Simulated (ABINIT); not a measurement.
# LiBH₄: electron bands

LiBH₄, cubic, space group F4̄3m (No. 216), with a = 5.711 Å. These bands were calculated in ABINIT with the PBEsol functional (a plane-wave cutoff of 925 eV). Dots are the computed points. Zero is the top of the valence band.

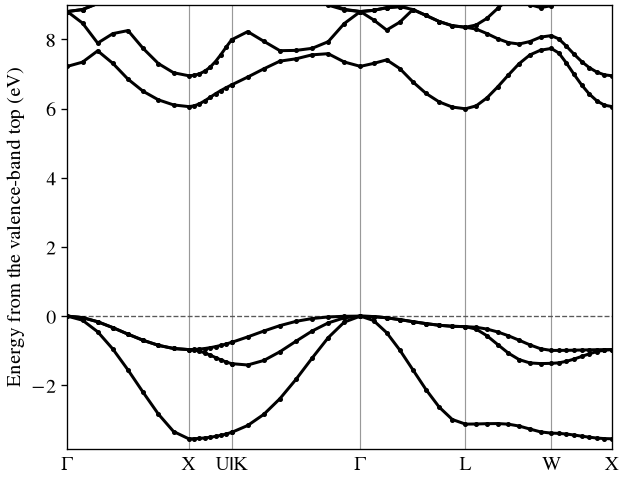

On the lines shown, the highest filled state is at Γ, the lowest empty one at L. The gap between them is 5.99 eV and indirect; the smallest vertical gap is 6.30 eV, at L. The uppermost set of filled bands, three in number, spans 3.5 eV on these lines. PBEsol as a rule gives too small a gap, so the measured one is probably larger. The structure is taken as given: this run doesn't tell whether it is the form that the compound takes at room conditions.

| point | highest filled (eV) | lowest empty (eV) | difference (eV) |
| --- | --- | --- | --- |
| Γ | 0.00 | 7.22 | 7.22 |
| X | −0.97 | 6.06 | 7.02 |
| U | −0.76 | 6.68 | 7.44 |
| K | −0.76 | 6.68 | 7.44 |
| L | −0.30 | 5.99 | 6.30 |
| W | −0.99 | 7.74 | 8.73 |

Wall times in the study that this comes from, which may hold more runs than are used here (ABINIT, PBEsol, LiBH4, 6 atoms, cutoff 34 Ha), all on 4 MPI ranks of Arm Neoverse V2, shared host:

| run | k-mesh | wall time |
| --- | --- | --- |
| SCF | 6×6×6 | 7.1 s |
| bands | – | 7.7 s |

Each time is that of one step. Some steps read the files of earlier runs, which need not all be listed here.
